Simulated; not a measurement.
# Na₂ (singlet): one geometry, many settings

Aim: run Na₂ (singlet) at one geometry under a spread of methods and options, and see what each costs and gives.

Program: an electronic-structure code, Gaussian basis. Level of theory: the settings change from run to run. These are calculated values, not measurements.

28 further runs of the same task are left out: 13 for a known fault of the program, 6 that didn't finish, 9 set aside as unsound or not needed.

## 1. The system

The geometry is an MP2(full)/6-31G* stationary point (not a proven minimum).

2 atoms, charge 0, spin multiplicity 1.

Atoms are counted from 1 here; the program's logs count them from 0.

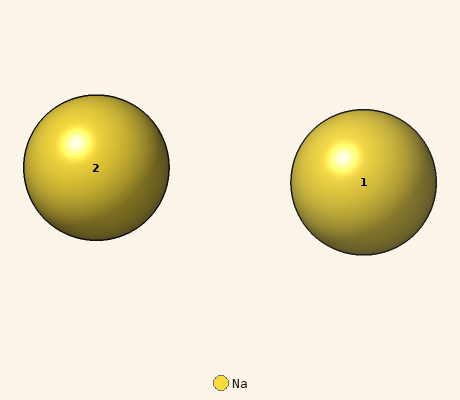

The geometry (sodium yellow); atoms are numbered from 1 in the order of the file.

## 2. HF/6-31G

Input file in.yaml:

```yaml
crystal:
  periodic: [false, false, false]
  atoms:
    - {symbol: Na, position_ang: [0.000000, 0.000000, 0.000000]}
    - {symbol: Na, position_ang: [0.000000, 0.000000, 3.152524]}
basis:
  gaussian: {orbitals: 6-31G, point_charges: [{charge: -0.50, position_ang: [2.508, -0.493, -0.008]}]}
magnetization: {spin_polarized: false}
hamiltonian: {xc: hf}
output: {forces: true, orbitals: {seedname: orbitals}}
```

Command:

```console
dft run in.yaml --threads 1 --pin off --events-out ev --progress --plain --max-ram 2393MiB
```

Standard output:

```text
Functional definition: HF
  name "HF"
  cite "Fock, Z. Phys. 61, 126 (1930) doi:10.1007/BF01340294"
  parent pbe
  exchange = exact_x
  correlation = 0
264 factors; integrals over basis functions are off by at most 1.0e-4 eV
mean field evaluation 1: about -8808.2436 eV, gradient 1.3e0 eV
mean field evaluation 2: about -8808.2457 eV, gradient 1.3e0 eV
mean field evaluation 4: about -8808.2819 eV, gradient 6.8e-2 eV
mean field evaluation 8: about -8808.2820 eV, gradient 1.5e-5 eV
mean field -8808.28200430 eV, -323.6983931901 hartree, gradient 1.5e-5 eV, S^2 0.000000; 0 other end points of the search recorded, 0 dependent functions left out
the calculation of the forces begins
reference -8808.28200430 eV, -323.6983931901 hartree; 11, 11 occupied and 15, 15 virtual orbitals, 264 factors
Total energy: -8808.28200430 eV, -323.6983931901 hartree
Atom 0 at     0.000000     0.000000     0.000000 Å, force     0.693716    -0.136364     0.037201 eV/Å
Atom 1 at     0.000000     0.000000     3.152524 Å, force    -0.105611     0.020760     0.093674 eV/Å
Dipole moment:     0.868454    -0.170713    -0.775491 e Å
```

It took 0.21 s on 1 thread of Arm Neoverse V1, shared host.

## 3. HF/def2-SVPD

Input file in.yaml:

```yaml
crystal:
  periodic: [false, false, false]
  atoms:
    - {symbol: Na, position_ang: [0.000000, 0.000000, 0.000000]}
    - {symbol: Na, position_ang: [0.000000, 0.000000, 3.152524]}
basis:
  gaussian: {orbitals: def2-SVPD}
magnetization: {spin_polarized: false}
hamiltonian: {xc: hf}
output: {orbitals: {seedname: orbitals}}
```

Same command.

Standard output:

```text
Functional definition: HF
  name "HF"
  cite "Fock, Z. Phys. 61, 126 (1930) doi:10.1007/BF01340294"
  parent pbe
  exchange = exact_x
  correlation = 0
318 factors; integrals over basis functions are off by at most 6.6e-4 eV
mean field evaluation 1: about -8805.1750 eV, gradient 1.3e0 eV
mean field evaluation 2: about -8805.1759 eV, gradient 1.3e0 eV
mean field evaluation 4: about -8805.1997 eV, gradient 3.4e-2 eV
mean field evaluation 8: about -8805.1996 eV, gradient 7.9e-5 eV
mean field -8805.19960758 eV, -323.5851171998 hartree, gradient 7.9e-5 eV, S^2 0.000000; 0 other end points of the search recorded, 0 dependent functions left out
reference -8805.19960758 eV, -323.5851171998 hartree; 11, 11 occupied and 25, 25 virtual orbitals, 318 factors
Total energy: -8805.19960758 eV, -323.5851171998 hartree
```

Run time: 0.12 s. Hardware: 1 thread of Arm Neoverse V1, shared host.

## 4. BCCD(T) on UHF/STO-3G

Input file in.yaml:

```yaml
crystal:
  periodic: [false, false, false]
  atoms:
    - {symbol: Na, position_ang: [0.000000, 0.000000, 0.000000]}
    - {symbol: Na, position_ang: [0.000000, 0.000000, 3.152524]}
basis:
  gaussian: {orbitals: STO-3G}
magnetization: {spin_polarized: true, initial_magnetization: 0}
correlation: {method: bccd_t, electrons: valence, diis_vectors: 2}
scf: {lower_state_search: off}
output: {forces: true}
```

The command is unchanged.

Standard output, cut to the lines that bear on the results:

```text
Functional definition: HF
  name "HF"
  cite "Fock, Z. Phys. 61, 126 (1930) doi:10.1007/BF01340294"
  parent pbe
[...]
165 factors; integrals over basis functions are off by at most 2.6e-4 eV
[...]
mean field -8690.13262999 eV, -319.3564837687 hartree, gradient 6.7e-6 eV, S^2 0.862332; 1 other end points of the search recorded, 0 dependent functions left out
2 core orbitals not correlated: weight in the atoms' cores, before any rotation towards them, 1.000 or more for the frozen orbitals, at most 0.000 for the correlated occupied ones
reference -8690.13262999 eV, -319.3564837687 hartree; 9, 9 occupied and 7, 7 virtual orbitals, 165 factors
second order -2.26378535 eV of doubles, -0.00000000 eV of singles
cycle   1  -2.26552590 eV  change   -1.7e-3 eV  update   4.7e-2
[...]
cycle  39  -2.58423638 eV  change   -9.7e-6 eV  update   2.8e-6
perturbative correction -0.21021262 eV, -0.0077251713 hartree
[...]
Total energy: -8692.92707899 eV, -319.4591778753 hartree
Atom 0 at     0.000000     0.000000     0.000000 Å, force     0.000000    -0.000000     2.239850 eV/Å
Atom 1 at     0.000000     0.000000     3.152524 Å, force    -0.000000    -0.000000    -2.239850 eV/Å
Dipole moment:    -0.000000    -0.000000    -0.000000 e Å
Checks for a lower state left out: starts, cluster_reference, orbital_swaps, neighbouring_geometries, increment
```

Run time: 0.81 s. Hardware: 1 thread of Arm Neoverse V1, shared host.

From the report: ⟨S²⟩ of the determinant 0.862 (pure singlet: 0.00); correlation -2.7944 eV; largest double amplitude 0.42. The determinant is far from a pure spin state, so its energy mixes those of several spin states (harmless only where they are near-degenerate, as at dissociation).

## 5. BCCD(T) on UHF/def2-mTZVP

Changes to in.yaml since step 4:

```diff
@@ -6,5 +6,5 @@
 basis:
-  gaussian: {orbitals: STO-3G}
+  gaussian: {orbitals: def2-mTZVP}
 magnetization: {spin_polarized: true, initial_magnetization: 0}
-correlation: {method: bccd_t, electrons: valence, diis_vectors: 2}
+correlation: {method: bccd_t, electrons: all, diis_vectors: 4}
 scf: {lower_state_search: off}
```

Launched as before.

Standard output, cut to the lines that bear on the results:

```text
Functional definition: HF
  name "HF"
  cite "Fock, Z. Phys. 61, 126 (1930) doi:10.1007/BF01340294"
  parent pbe
[...]
320 factors; integrals over basis functions are off by at most 3.5e-5 eV
[...]
mean field -8808.45564948 eV, -323.7047745327 hartree, gradient 2.5e-6 eV, S^2 0.440792; 1 other end points of the search recorded, 0 dependent functions left out
reference -8808.45564948 eV, -323.7047745327 hartree; 11, 11 occupied and 17, 17 virtual orbitals, 320 factors
second order -4.29918425 eV of doubles, -0.00000000 eV of singles
cycle   1  -4.37231469 eV  change   -7.3e-2 eV  update   7.6e-2
[...]
cycle  22  -4.68659918 eV  change    1.8e-7 eV  update   3.7e-7
perturbative correction -0.10876459 eV, -0.0039970250 hartree
[...]
Total energy: -8813.25101325 eV, -323.8810009008 hartree
Atom 0 at     0.000000     0.000000     0.000000 Å, force     0.000000    -0.000000    -0.068717 eV/Å
Atom 1 at     0.000000     0.000000     3.152524 Å, force    -0.000000    -0.000000     0.068717 eV/Å
Dipole moment:    -0.000000     0.000000    -0.000000 e Å
Checks for a lower state left out: starts, cluster_reference, orbital_swaps, neighbouring_geometries, increment
```

It took 3.6 s on 1 thread of Arm Neoverse V1, shared host.

From the report: ⟨S²⟩ of the determinant 0.441 (pure singlet: 0.00); correlation -4.7954 eV; largest double amplitude 0.14.

## 6. The runs in one table

| level | correlated | functions | energy (eV) | time |
| --- | --- | --- | --- | --- |
| HF/6-31G (beside a point charge) |  | 26 | -8808.2820 | 0.21 s |
| HF/def2-SVPD |  | 36 | -8805.1996 | 0.12 s |
| BCCD(T) on UHF/STO-3G | valence | 18 | -8692.9271 | 0.81 s |
| BCCD(T) on UHF/def2-mTZVP | all | 28 | -8813.2510 | 3.6 s |

## 7. Summary of results

```
quantity                             value
    runs                                 4
quickest              HF/def2-SVPD, 0.12 s
 slowest  BCCD(T) on UHF/def2-mTZVP, 3.6 s
```

Total energies in different bases, with other cores or another treatment of relativity can't be set against each other. BCCD(T) on UHF/def2-mTZVP took 30 times as long as HF/def2-SVPD; the jobs differ in more than the method.
